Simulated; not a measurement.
# CdS (Hawleyite): second-harmonic generation and kin

How strongly does CdS (Hawleyite) double the frequency of light?

Method: DFT, PBE, plane-wave PAW, default files, scalar-relativistic, independent-particle optical response without local fields.

## 1. Set-up

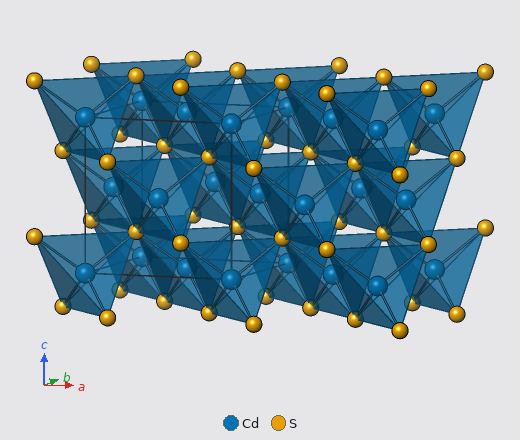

Start, viewed slightly off an axis; cadmium blue, sulfur orange. 2×1×1 cells are drawn. This picture shows the conventional cell, with its axes. Some periodic images of atoms are drawn too.

## 2. Ground state and bands

First the ground state: is it a metal or has it a gap?

This step: DFT, PBE, plane-wave PAW, default files, scalar-relativistic, ground state.

Contents of input.yaml:

```yaml
crystal:
  lattice:
    - [0.0, 2.9165, 2.9165]
    - [2.9165, 0.0, 2.9165]
    - [2.9165, 2.9165, 0.0]
  atoms:
    - { symbol: Cd, position: [0.0, 0.0, 0.0] }
    - { symbol: S, position: [0.75, 0.75, 0.75] }
kpoints:
  mp_grid: { grid: [7, 7, 7] }
  band_path:
    path:
      - [[0.0, 0.0, 0.0], [0.5, 0.0, 0.5], [0.5, 0.25, 0.75], [0.375, 0.375, 0.75], [0.0, 0.0, 0.0], [0.5, 0.5, 0.5], [0.625, 0.25, 0.625], [0.5, 0.25, 0.75], [0.5, 0.5, 0.5], [0.375, 0.375, 0.75]]
      - [[0.625, 0.25, 0.625], [0.5, 0.0, 0.5]]
    npoints: 6
scf:
  occupations: { method: fermi_dirac, width: 0.05 }
  n_extra_bands: 6
hamiltonian:
  xc: pbe
  pseudopotentials: { kind: paw }
output:
  forces: true
  stress: true
  populations: true
  write_bands: true
  write_density: true
  write_potential: true
  elf: true
  volumetric_format: npy
```

On the command line:

```console
dft run input.yaml --threads 4 --pin off --max-ram 8192MiB --backend cpu --events-out ev --progress --plain --runs-dir out
```

Numbers of over 12 decimals in the logs are rounded to 6 here.

The log of the run:

```text
[...]
Crystal: 2 atoms, lattice volume = 49.615 Å³
Basis set: ecut = 420 eV, 941 PW (Γ), exchange–correlation on 60×60×60 points (8 copies of the dense FFT grid, shifted against one another)
Bands: 19, of which v1, the nominal top of the filled ones, is band 13 counted from 1 (12 counted from 0)
[...]
Space group: F-43m (ITA 216), of the structure as read, at distance tolerance 3.7e-5 Å
k-points: 20 of 343 (time reversal used)
[...]
preconditioner: auto → none  [insulator: Δε(μ)=1.140 eV  Ē_g=13.978 eV  σ=0.050 eV  W_gap=1.00  n_scr=14 (ndim 8)  ℏωp=22.4 eV  f_vac=0.128  D(μ)=0.00/eV (n_scr^D=0)  ε∞_Penn≈3.6]
[...]
SCF 1 converged in 6 iterations: F = -9157.807298 eV  dr2 = 3.55e-9
[...]
SCF converged after 6 iterations
Free energy (F): -9157.807298 eV
[...]
Fermi energy:    7.516722 eV
[...]
```

Elapsed: 1.5 s, on 4 threads of Arm Neoverse V2, shared host; peak memory 0.32 GiB.

Numbers from this step:

| Property | Result |
| --- | --- |
| free energy | -9157.8073 eV |
| Fermi energy | 7.517 eV |
| gap by band count | 1.145 eV |
| electrons | 26 |
| symmetry operations | 24 |
| pressure | 2.850 GPa |
| volume | 49.62 Å³ |
| gap on the path | 1.145 eV |
| least direct gap on the path | 1.145 eV |

There is a gap, 1.15 eV on the path. The cell is left with a pressure of 2.8 GPa, as it stands unrelaxed at this level.

## 3. Spectrum

With the density converged, the vertical transitions are summed over the zone.

This step: DFT, PBE, plane-wave PAW, default files, scalar-relativistic, independent-particle optical response without local fields.

input.yaml, the sections that differ from step 2:

```yaml
kpoints:
  mp_grid: { grid: [7, 7, 7] }
scf:
  occupations: { method: fixed }
output:
  optics:
    e_range: [0, 22]
    de: 0.05
    sigma: 0.1
    nscf_kmesh: { grid: [10, 10, 10] }
    bands: { spectra_wanted_up_to: 22 }
# crystal, hamiltonian: as in step 2
```

The log of the run:

```text
[...]
Crystal: 2 atoms, lattice volume = 49.615 Å³
Basis set: ecut = 420 eV, 941 PW (Γ)
Bands: 17, of which v1, the nominal top of the filled ones, is band 13 counted from 1 (12 counted from 0)
Symmetry: 24 space group operations
[...]
k-points: 20 of 343 (time reversal used)
[...]
SCF iter   1: F=—  HF=-9157.806596 eV  |F-HF|=—  |Δ(HF+E_count)|=         —  Δρ=5.83e-4  dr2=2.03e-4  ethr=1.77e-3  ⟨swp⟩=4.8  Hψ=1460  notcnv=0  defer=37
[...]
SCF iter   8: F=-9157.807305 eV  HF=-9157.807305 eV  |F-HF|=7.28e-12  |Δ(HF+E_count)|=  1.46e-10  Δρ=3.01e-8  dr2=3.32e-13  ethr=1.00e-12  ⟨swp⟩=5.2  Hψ=1155  notcnv=0
SCF 1 converged in 8 iterations: F = -9157.807305 eV  dr2 = 3.32e-13
[...]
NSCF: frozen V_eff on 47 k-points
[...]
output.optics: what the bands over the 41 summed would add to eps1, eps2 and the energy-loss function is held between a lower and an upper bound (6 Lanczos steps). eps1, eps2 and their loss function (loss_summed_bands) are given on every row as the summed bands alone make them. Along an axis, on a row where the two bounds hold the loss function to about 1 % of the greater of itself and 0.5 % of |1/eps|, its cell (loss_completed) is given, with the completed eps1 and eps2 that it is formed of (a cell that is left empty reads nan in the table and null in the record). The two bounds hold it so along every axis on all 441 rows up to 22.000 eV. [rest of the remark cut]
SCF converged after 8 iterations
Free energy (F): -9157.807305 eV
[...]
Internal energy: -9157.807305 eV  (E = F + TS)
E sigma→0 (E₀):  -9157.807305 eV
Fermi energy:    6.910637 eV
[...]
--- Band table (eV; the first three rows and the last of 20) ---
  k-point 0: bands = [... 9 lower, -0.3308, 6.9106, 6.9106, 6.9106, 8.0558, 13.4361, 13.4361, 13.4361]
  k-point 1: bands = [... 9 lower, -0.3318, 5.6837, 6.7552, 6.7552, 9.0364, 13.1356, 13.6836, 13.6836]
  k-point 2: bands = [... 9 lower, -0.3220, 4.0162, 6.4328, 6.4328, 9.8045, 13.3372, 13.9740, 13.9740]
  k-point 19: bands = [... 9 lower, 0.2726, 3.0051, 4.4386, 5.1369, 11.8553, 12.4914, 14.2904, 15.3722]
```

Run time: 7.5 s. Hardware: 4 threads; peak memory 0.69 GiB.

The column dr2 measures how far the density is from self-consistency, as an energy; F and HF (Harris–Foulkes) agree once it is small.

Numbers from this step:

- electronic dielectric constant ε∞, mean over x, y and z (by symmetry where fewer were run): 6.508
- absorption onset, first axis (α over 10⁴ cm⁻¹, or the direct gap if that lies higher): 1.186 eV
- main peak of Im epsilon, first axis: 5.722 eV
- centre of weight of the strongest loss peak in the window: 15.87 eV
- photocurrent from vertical transitions in a film 500 nm thick on a perfect mirror (two passes), AM1.5G, no front reflection, all carriers collected: 40.07 mA/cm²
- least direct gap on the mesh: 1.145 eV
- bands summed: 41
- spectra valid up to: 34.26 eV
- program's estimate of the k-sum error in Im epsilon: 0.09 %
- electrons in the f-sum: 14.24

The Im ε, any direction has structure finer than the step of the table below, so its rows give means over 1 eV, whole bins alone (the curve runs from 0 to 22 eV). Peaks (eV: height): 3.9: 5.76, 5.7: 10.3, 7.0: 9.06, 7.7: 8.52.

Im ε, any direction against photon energy; means over each step:

```csv
photon energy (eV),"Im ε, any direction"
1,0.326
2,1.56
3,2.32
4,4.88
5,4.77
6,8.62
7,7.10
8,6.30
9,2.60
10,1.68
11,1.70
12,1.34
13,0.941
14,1.00
15,0.752
16,0.621
17,0.522
18,0.398
19,0.478
20,0.580
21,0.411
```

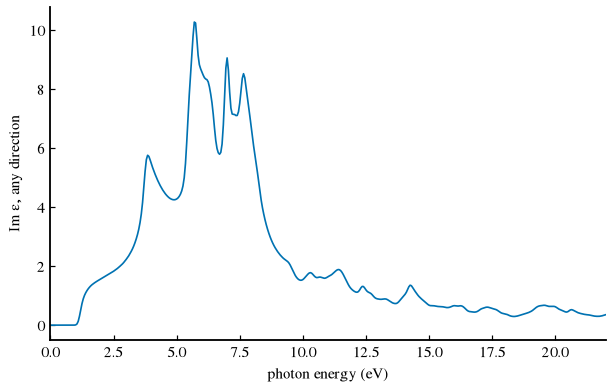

Im ε, any direction against photon energy.

## 4. Second-order susceptibility

The static χ(2) follows from first-order wave functions by the 2n+1 theorem, local fields included.

This step: DFT, PBE, plane-wave PAW, default files, scalar-relativistic, static second-order response by perturbation theory.

input.yaml, the sections that differ from step 3:

```yaml
dielectric:
  raman: true
# crystal, kpoints, scf, hamiltonian: as in step 3
# output: removed
```

The log of the run:

```text
[...]
Crystal: 2 atoms, lattice volume = 49.615 Å³
Basis set: ecut = 420 eV, 941 PW (Γ), exchange–correlation on 60×60×60 points (8 copies of the dense FFT grid, shifted against one another)
Bands: 17, of which v1, the nominal top of the filled ones, is band 13 counted from 1 (12 counted from 0)
[...]
k-points: 64 of 343 (irreducible under 4 space group operations, time reversal used)
[...]
SCF 1 converged in 7 iterations: F = -9157.807298 eV  dr2 = 2.44e-11
[...]
DFPT response loops at Γ: preconditioner auto → none (the input reference at scf.mixing.eps_inf says where Resta's filter doesn't serve); β = 0.50; Broyden in place of MSR1
[...]
Bands: 14, of which v1, the nominal top of the filled ones, is band 13 counted from 1 (12 counted from 0)
k-points: 110
[...]
SCF 1 converged in 6 iterations: F = -9157.806124 eV  dr2 = 2.28e-11
[...]
SCF converged after 7 iterations
Free energy (F): -9157.807298 eV
[...]
Fermi energy:    6.910642 eV
[...]
ε∞ (high-frequency dielectric tensor):
[...]
solved inside a basis spanned on kpoints, on 10×10×10 k-points transformed towards the longest dipole: ε∞ is read to err by 1.6e-2, Z* by 2.1e-2 e (field_mesh: kpoints solves on kpoints); Z* is corrected for what the basis lacks
[...]
```

Elapsed: 79 s, on 4 threads; peak memory 1 GiB.

Read-outs, printed or worked out from the files:

```
largest chi(2) component at low energy : 41.45 pm/V
```

Static second-order susceptibility; symmetry ties some of these components together. Chi2, by row:

```csv
component,χ(2) (pm/V),d (pm/V)
xyz,-41.45,-20.73
```

## 5. Summary of results

```yaml
gap_on_the_path: 1.15 eV
least_direct_gap_on_the_path: 1.15 eV
electronic_dielectric_constant_eps_infinity_mean_over_x_y_and_z_by_symmetry_where_fewer_were_run_independent_particles: 6.51
absorption_onset_first_axis_alpha_over_1e4_cm_minus1_or_the_direct_gap_if_that_lies_higher: 1.19 eV
main_peak_of_im_epsilon_first_axis: 5.72 eV
centre_of_weight_of_the_strongest_loss_peak_in_the_window_first_axis: 15.9 eV
photocurrent_from_vertical_transitions_in_a_film_500_nm_thick_on_a_perfect_mirror_two_passes_am1p5g_no_front_reflection_all_carriers_collected: 40.1 mA/cm²
largest_chi_2_component_at_low_energy_second_order_susceptibility: 41.5 pm/V
```

**Reading.** The largest component at low energy is 41.5 pm/V. In the base spectrum excitons and phonon-assisted transitions are missing, and so are local fields; PBE gaps are as a rule too small, which pulls the onset down and ε∞ up. In the base run ε includes the program's bounded estimate of what the bands above those summed add.

[Logs are printed without paths, hosts, clocks, repeated set-up lines and the standing remarks that a program may print on its own settings, such as how far it seeks lower states.]

[Hosts, paths, dates, database ids (printed as entryN), source tags and the programs' standing remarks are cut or masked in the printed files.]
